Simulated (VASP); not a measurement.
# A vacancy on the Al site in TiAl3, part 4 of 5

Aim: the formation energy and local structure of a vacancy on the Al site in TiAl3. The start is a computed cell from the Materials Project.

VASP 6.6.1, plane waves and PAW; the level of theory is named at each step.

So far. Step 5 (Reference Ti): The run ended after 6 ionic steps, 0.136 eV below its first step, once forces and stress met EDIFFG = -0.02. Step 5 (Reference Ti): Energy at zero smearing: -17.06259 eV.

**6. Relaxing the defect**

This step: LDA; plane waves and PAW (Ti, Al) (VASP 6.6.1).

System of this step: Ti8Al23. The cell holds 31 atoms: 8 Ti and 23 Al. Cell: a = 10.025 Å, b = 10.025 Å, c = 10.025 Å, α = 135.7°, β = 135.7°, γ = 64.4°. It derives from TiAl3. Nearest the centre at fractional (0.125, 0.375, 0.250): Al16 at 2.67 Å, Al22 at 2.67 Å, Al21 at 2.67 Å, Al19 at 2.67 Å, Ti8 at 2.84 Å, Ti1 at 2.84 Å, Ti4 at 2.84 Å, Ti3 at 2.84 Å.

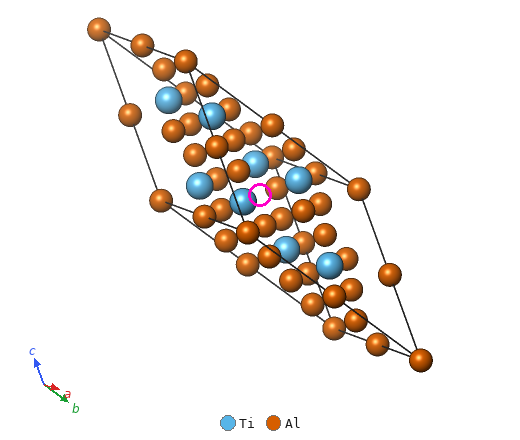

The cell of this step (titanium blue, aluminium orange). A ring marks the centre wherever it is empty. Some periodic images of atoms are drawn too.

The host is treated as a metal, since its gap is under 0.3 eV or closed. The run keeps 8 symmetry operations, which cuts the number of k-points but bars distortions that break them. The atoms relax at the host's fixed cell.

INCAR reads:

```
SYSTEM = Ti8Al23
PREC = Normal
ENCUT = 300
EDIFF = 1E-05
NELM = 120
ISMEAR = 1
SIGMA = 0.2
LREAL = Auto
ALGO = Fast
GGA = CA
NBANDS = 72
LASPH = .TRUE.
LORBIT = 11
LWAVE = .FALSE.
LCHARG = .TRUE.
KPAR = 4
IBRION = 2
NSW = 50
ISIF = 2
EDIFFG = -0.03
POTIM = 0.4
MAXMIX = 40
ISYM = 2
```

POSCAR reads:

```
Ti8Al23
1.0
   -3.7787338536      3.7787338536      8.4821216914
    3.7787338536     -3.7787338536      8.4821216914
    3.7787338536      3.7787338536     -8.4821216914
Ti Al
8 23
Direct
    0.0000000000      0.0000000000      0.0000000000
    0.0000000000      0.0000000000      0.5000000000
    0.0000000000      0.5000000000      0.0000000000
    0.0000000000      0.5000000000      0.5000000000
    0.5000000000      0.0000000000      0.0000000000
    0.5000000000      0.0000000000      0.5000000000
    0.5000000000      0.5000000000      0.0000000000
    0.5000000000      0.5000000000      0.5000000000
    0.1250000000      0.3750000000      0.7500000000
    0.1250000000      0.8750000000      0.2500000000
    0.1250000000      0.8750000000      0.7500000000
    0.6250000000      0.3750000000      0.2500000000
    0.6250000000      0.3750000000      0.7500000000
    0.6250000000      0.8750000000      0.2500000000
    0.6250000000      0.8750000000      0.7500000000
    0.3750000000      0.1250000000      0.2500000000
    0.3750000000      0.1250000000      0.7500000000
    0.3750000000      0.6250000000      0.2500000000
    0.3750000000      0.6250000000      0.7500000000
    0.8750000000      0.1250000000      0.2500000000
    0.8750000000      0.1250000000      0.7500000000
    0.8750000000      0.6250000000      0.2500000000
    0.8750000000      0.6250000000      0.7500000000
    0.2500000000      0.2500000000      0.0000000000
    0.2500000000      0.2500000000      0.5000000000
    0.2500000000      0.7500000000      0.0000000000
    0.2500000000      0.7500000000      0.5000000000
    0.7500000000      0.2500000000      0.0000000000
    0.7500000000      0.2500000000      0.5000000000
    0.7500000000      0.7500000000      0.0000000000
    0.7500000000      0.7500000000      0.5000000000
```

KPOINTS reads:

```
Automatic mesh
0
Gamma
4 4 4
0 0 0
```

The projector-augmented-wave data sets are Ti and Al (LDA family, release 64).

Launch:

```console
$ mpirun -np 4 vasp_std
```

The program printed:

```text
[banner, memory and clock lines left out]
running    4 mpi-ranks, on    1 nodes
 distrk:  each k-point on    1 cores,    4 groups
 distr:  one band on    1 cores,    1 groups

 POSCAR found type information on POSCAR TiAl
 POSCAR found :  2 types and      31 ions
 LDA part: xc-table for (Slater(with rela. corr.)+CA(PZ))
 , standard interpolation
 POSCAR, INCAR and KPOINTS ok, starting setup
 FFT: planning ... GRIDC
 FFT: planning ... GRID_SOFT
 FFT: planning ... GRID
 WAVECAR not read
 entering main loop
       N       E                     dE             d eps       ncg     rms          rms(c)
DAV:   1     0.299506758670E+03    0.29951E+03   -0.23056E+04  1904   0.748E+02
DAV:   2    -0.136247323198E+03   -0.43575E+03   -0.41673E+03  1872   0.208E+02
DAV:   3    -0.188363136652E+03   -0.52116E+02   -0.49122E+02  2632   0.615E+01
DAV:   4    -0.190548531068E+03   -0.21854E+01   -0.21559E+01  2480   0.130E+01
DAV:   5    -0.190586606397E+03   -0.38075E-01   -0.37947E-01  2448   0.191E+00    0.392E+01
RMM:   6    -0.175363279513E+03    0.15223E+02   -0.13344E+02  1895   0.400E+01    0.685E+00
RMM:   7    -0.175390656747E+03   -0.27377E-01   -0.21134E+01  1874   0.180E+01    0.935E+00
RMM:   8    -0.175691483614E+03   -0.30083E+00   -0.77011E+00  2061   0.544E+00    0.715E+00
RMM:   9    -0.175465584588E+03    0.22590E+00   -0.61405E-01  1887   0.283E+00    0.722E+00
RMM:  10    -0.175173239621E+03    0.29234E+00   -0.12090E+00  1895   0.294E+00    0.427E+00
RMM:  11    -0.175154790602E+03    0.18449E-01   -0.68377E-01  1965   0.179E+00    0.225E+00
RMM:  12    -0.175129591851E+03    0.25199E-01   -0.87503E-02  1927   0.874E-01    0.825E-01
RMM:  13    -0.175132993383E+03   -0.34015E-02   -0.26629E-01  2091   0.152E+00    0.722E-01
RMM:  14    -0.175120318923E+03    0.12674E-01   -0.47441E-02  1872   0.928E-01    0.589E-01
RMM:  15    -0.175121476281E+03   -0.11574E-02   -0.29046E-02  1872   0.305E-01    0.229E-01
RMM:  16    -0.175120838154E+03    0.63813E-03   -0.31942E-03  1875   0.235E-01    0.923E-02
RMM:  17    -0.175120885207E+03   -0.47053E-04   -0.13311E-03  1897   0.100E-01    0.720E-02
RMM:  18    -0.175120868102E+03    0.17105E-04   -0.37466E-04  1878   0.903E-02    0.624E-02
RMM:  19    -0.175120879706E+03   -0.11604E-04   -0.13477E-04  2079   0.268E-02    0.406E-02
RMM:  20    -0.175120874948E+03    0.47579E-05   -0.17692E-05  1275   0.140E-02
   1 F= -.17512087E+03 E0= -.17513054E+03  d E =-.175121E+03
 curvature:   0.00 expect dE= 0.000E+00 dE for cont linesearch  0.000E+00
 trial: gam= 0.00000 g(F)=  0.160E-01 g(S)=  0.000E+00 ort = 0.000E+00 (trialstep = 0.100E+01)
 search vector abs. value=  0.160E-01
 bond charge predicted
       N       E                     dE             d eps       ncg     rms          rms(c)
DAV:   1    -0.175135497208E+03   -0.14618E-01   -0.16891E-01  2264   0.113E+00    0.190E-01
RMM:   2    -0.175135999713E+03   -0.50250E-03   -0.10132E-02  1878   0.337E-01    0.221E-01
RMM:   3    -0.175135263695E+03    0.73602E-03   -0.19037E-03  1873   0.184E-01    0.143E-01
RMM:   4    -0.175134916861E+03    0.34683E-03   -0.30779E-03  1899   0.175E-01    0.446E-02
RMM:   5    -0.175135021430E+03   -0.10457E-03   -0.11648E-03  2089   0.760E-02    0.800E-02
RMM:   6    -0.175135054974E+03   -0.33544E-04   -0.18858E-04  1987   0.381E-02    0.104E-01
RMM:   7    -0.175135048549E+03    0.64247E-05   -0.30511E-05  1354   0.162E-02
   2 F= -.17513505E+03 E0= -.17514447E+03  d E =-.141736E-01
[...]
3 F= -.17515163E+03 E0= -.17516038E+03  d E =-.307571E-01
[...]
4 F= -.17515347E+03 E0= -.17516193E+03  d E =-.325963E-01
[...]
5 F= -.17515943E+03 E0= -.17516789E+03  d E =-.596267E-02
[...]
6 F= -.17516156E+03 E0= -.17516998E+03  d E =-.809349E-02
 curvature:  -2.14 expect dE=-0.240E-02 dE for cont linesearch -0.688E-06
 trial: gam= 0.24444 g(F)=  0.112E-02 g(S)=  0.000E+00 ort = 0.449E-04 (trialstep = 0.195E+01)
 search vector abs. value=  0.152E-02
 bond charge predicted
       N       E                     dE             d eps       ncg     rms          rms(c)
DAV:   1    -0.175163296722E+03   -0.17331E-02   -0.13313E-01  1872   0.951E-01    0.948E-02
RMM:   2    -0.175166101961E+03   -0.28052E-02   -0.12631E-02  1897   0.342E-01    0.926E-01
RMM:   3    -0.175163718647E+03    0.23833E-02   -0.29118E-03  1872   0.264E-01    0.527E-01
RMM:   4    -0.175163444340E+03    0.27431E-03   -0.13883E-03  1879   0.775E-02    0.212E-01
RMM:   5    -0.175163113120E+03    0.33122E-03   -0.80748E-04  1954   0.842E-02    0.131E-01
RMM:   6    -0.175163059111E+03    0.54009E-04   -0.53068E-04  1953   0.413E-02    0.847E-02
RMM:   7    -0.175163113236E+03   -0.54125E-04   -0.10297E-04  1797   0.364E-02    0.910E-02
RMM:   8    -0.175163061427E+03    0.51810E-04   -0.57895E-05  1717   0.263E-02    0.635E-02
RMM:   9    -0.175163040918E+03    0.20508E-04   -0.88526E-05  1772   0.185E-02    0.396E-02
RMM:  10    -0.175163036202E+03    0.47163E-05   -0.39780E-05  1452   0.116E-02
   7 F= -.17516304E+03 E0= -.17517134E+03  d E =-.147142E-02
 trial-energy change:   -0.001471  1 .order   -0.001482   -0.002212   -0.000752
 step:   2.9613(harm=  2.9613)  dis= 0.00634  next Energy=  -175.163240 (dE=-0.168E-02)
 reached required accuracy - stopping structural energy minimisation
```

Run time: 9 min. Hardware: 4 MPI ranks of AMD EPYC 7R43, shared host; peak memory 1.2 GiB; 36 min of CPU time.

Parts of OUTCAR (step 6):

```text
   k-points           NKPTS =     13   k-points in BZ     NKDIM =     13   number of bands    NBANDS=     72

   NELECT =     101.0000    total number of electrons

 E-fermi :   6.5902

 k-point     1 :       0.0000    0.0000    0.0000
  band No.  band energies     occupation
    ...
     46       6.3717      2.06450
     47       6.3874      2.05302
     48       6.4121      2.01952
     49       6.4121      2.01952
     50       6.6103      0.83092
     51       7.0950     -0.00208
     52       7.1174     -0.00124
     53       7.2079     -0.00011
     54       7.2079     -0.00011
     55       7.3383     -0.00000
    ...

  Total       -2.2249411     -2.2249411     -1.9157901      0.0000000      0.0000000      0.0000000
  in kB       -7.3582071     -7.3582071     -6.3357993      0.0000000      0.0000000      0.0000000
  external PRESSURE =      -7.0174045 kB  Pullay stress =       0.0000000 kB

 POSITION                                       TOTAL-FORCE (eV/Angst)
 -----------------------------------------------------------------------------------
      3.75758      3.77873      8.47838        -0.019555     -0.000000     -0.006817
      1.88937      1.89903     -4.23945        -0.000000      0.016322      0.004423
      1.88937      5.64695      4.24480        -0.000000     -0.019555      0.006817
      0.02115      3.77873      8.47838         0.019555      0.000000     -0.006817
      1.88937      5.65844     -4.23945         0.000000     -0.016322      0.004423
      0.00966      3.77873     -0.00161         0.016322     -0.000000     -0.004423
      3.76908      3.77873     -0.00161        -0.016322      0.000000     -0.004423
      1.88937      1.91052      4.24480         0.000000      0.019555      0.006817
      3.78122      1.88688     -2.12053        -0.011052      0.011052     -0.000000
      3.77625     -1.89185      6.36159         0.011052      0.011052     -0.000000
      5.66810      0.00000      2.11138         0.000000     -0.000000     -0.012314
      0.00248      1.89185      6.36159        -0.011052     -0.011052      0.000000
      1.88937      3.77873      2.12968         0.000000     -0.000000      0.012314
      1.88937     -0.00000     10.60265         0.000000     -0.000000     -0.000000
      3.77625      1.89185      6.36159         0.011052     -0.011052     -0.000000
      0.02902      1.86035      2.12053         0.000601     -0.000601     -0.000000
      1.88937      3.77873     -2.12053         0.000000     -0.000000     -0.000000
      1.88937     -0.00000      6.35921         0.000000     -0.000000      0.007896
      3.74972      1.86035      2.12053        -0.000601     -0.000601     -0.000000
     -1.88937      3.77873      6.36397        -0.000000     -0.000000     -0.007896
      0.02902      5.69712      2.12053         0.000601      0.000601     -0.000000
     -0.02902      1.91838     10.60265        -0.000601      0.000601     -0.000000
      1.88937      3.77873      6.36159         0.000000     -0.000000     -0.000000
      0.01932      0.00000      4.19624         0.007319     -0.000000      0.010572
[...]
-----------------------------------------------------------------------------------
    total drift:                                0.000001     -0.000001     -0.000000

  FREE ENERGIE OF THE ION-ELECTRON SYSTEM (eV)
  ---------------------------------------------------
  free  energy   TOTEN  =      -175.1630362020 eV

  energy  without entropy=     -175.1879406498  energy(sigma->0) =     -175.17133768

[... 6 parts as in an earlier step ...]

[... 11 further parts left out ...]
```

The run keeps the 8 symmetry operations of its start, so it cannot find a distortion of lower symmetry.

The steps of the relaxation:

```tsv
step	energy less that of the first step (eV)	largest force (eV/Å)
1	0.0000	0.2037
2	-0.0142	0.1675
3	-0.0308	0.1001
4	-0.0326	0.0846
5	-0.0386	0.0527
6	-0.0407	0.0565
7	-0.0422	0.0207
```

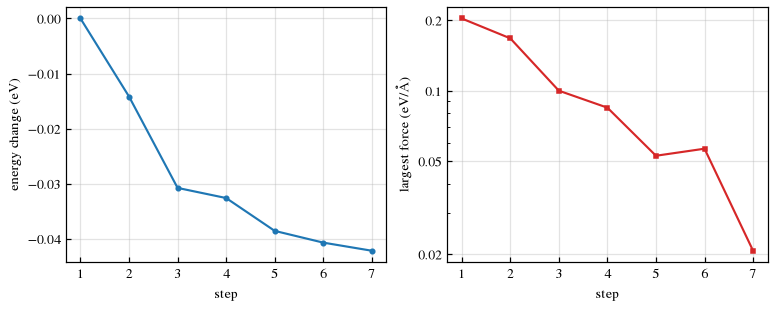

Energy and largest force along the relaxation.

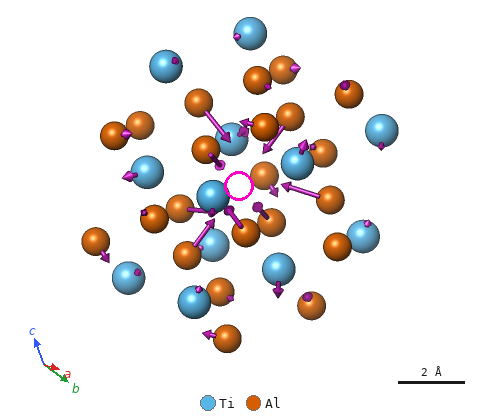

Displacements in the relaxation near the centre, exaggerated; the longest in the cell stands for 0.05 Å. A ring marks the centre wherever it is empty.

The atoms that moved most (Å):

```tsv
atom	dx	dy	dz	length
Al25	0.000	-0.019	0.045	0.049
Al24	0.019	0.000	-0.045	0.049
Al28	0.000	0.019	0.045	0.049
Al27	-0.019	0.000	-0.045	0.049
Al19	-0.029	-0.029	0.000	0.041
Al22	-0.029	0.029	0.000	0.041
Al21	0.029	0.029	0.000	0.041
Al16	0.029	-0.029	0.000	0.041
```

The relaxed structure:

```xyz
31
Lattice="-3.7787 3.7787 8.4821 3.7787 -3.7787 8.4821 3.7787 3.7787 -8.4821" Properties=species:S:1:pos:R:3 pbc="T T T"
Ti   -0.0212    0.0000   -0.0037
Ti    1.8894    1.8990   -4.2395
Ti    1.8894   -1.9105    4.2448
Ti    3.7999    0.0000   -0.0037
Ti   -1.8894    1.8797    4.2427
Ti    0.0097    3.7787   -0.0016
Ti   -0.0097    0.0000    8.4805
Ti    1.8894    1.9105    4.2448
Al    3.7812    1.8869   -2.1205
Al    3.7762   -1.8919    6.3616
Al    5.6681    0.0000    2.1114
Al    0.0025    1.8919    6.3616
Al    1.8894    3.7787    2.1297
Al    1.8894    0.0000   10.6027
Al    3.7762    1.8919    6.3616
Al    0.0290    1.8603    2.1205
Al    1.8894    3.7787   -2.1205
Al    1.8894    0.0000    6.3592
Al    3.7497    1.8603    2.1205
Al   -1.8894    3.7787    6.3640
Al    0.0290    5.6971    2.1205
Al   -0.0290    1.9184   10.6027
Al    1.8894    3.7787    6.3616
Al    0.0193    0.0000    4.1962
Al    1.8894    1.8700    0.0448
Al    1.8894   -1.8803    8.4964
Al    3.7594    0.0000    4.1962
Al   -1.8894    1.9087    8.5269
Al   -0.0091    3.7787    4.2268
Al    0.0091    0.0000   12.7089
Al    1.8894    1.8803    8.4964
```

This step gave:

```
electronic cycles       : 73
electrons               : 101
free energy (TOTEN)     : -175.1630 eV
energy at zero smearing : -175.1713 eV
Fermi energy            : 6.590 eV
```

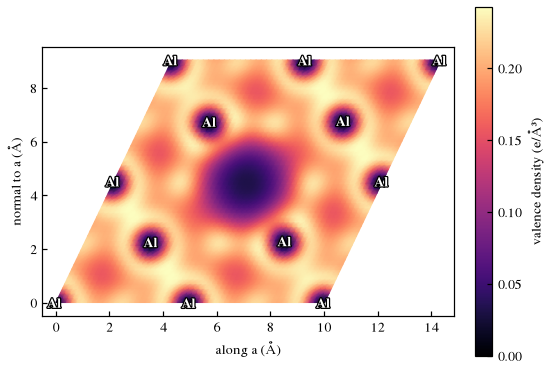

Valence density in the ab plane at fractional z = 0.250, through the centre, with atoms of Al within 0.45 Å of it. It is the smooth field of the valence electrons, not physical close to the nuclei.

The run ended after 7 ionic steps, 0.042 eV below its first step, once the forces on the free atoms met EDIFFG = -0.03.

The 12 first neighbours (Al and Ti) lie 2.78 Å from the site on average (2.67 to 2.84) in the perfect crystal and 2.76 Å on average after the relaxation (-0.8 %, spread from 2.63 to 2.86 Å).

**7. Formation energies**

This step: point defect, LDA; plane waves and PAW (VASP 6.6.1).

This step runs nothing: it gathers the runs above.

This step gave:

```yaml
formation_energy_of_the_neutral_defect: 2.780 eV
host_formation_enthalpy: -0.4112 eV/atom
```

Formation energy:

```tsv
formation energy (eV)	largest move (Å)
2.78	0.04881
```

The formation energy is the energy of the relaxed defect cell less that of the perfect cell, with each removed atom booked to its reference and each added atom taken from it.

References, in eV an atom: Al -4.197 (crystal Fm-3m) and Ti -8.531 (crystal P6_3/mmc). They were run at the supercell's cutoff and functional, without U, and count both elements from their own phases.

(Continued in part 5 of 5.)

[Lines on the potential files, build, host, timing and source positions are cut from VASP's logs without a mark.]

[Logs are printed without paths, hosts, clocks, repeated set-up lines and the standing remarks that a program may print on its own settings, such as how far it seeks lower states.]

[Hosts, paths, dates, database ids (printed as entryN), source tags and the programs' standing remarks are cut or masked in the printed files.]

[Runs that stopped without an error message from VASP are left out.]

[In band tables of VASP the shares of atoms and orbitals are scaled to a sum of 1 inside the atoms' spheres.]
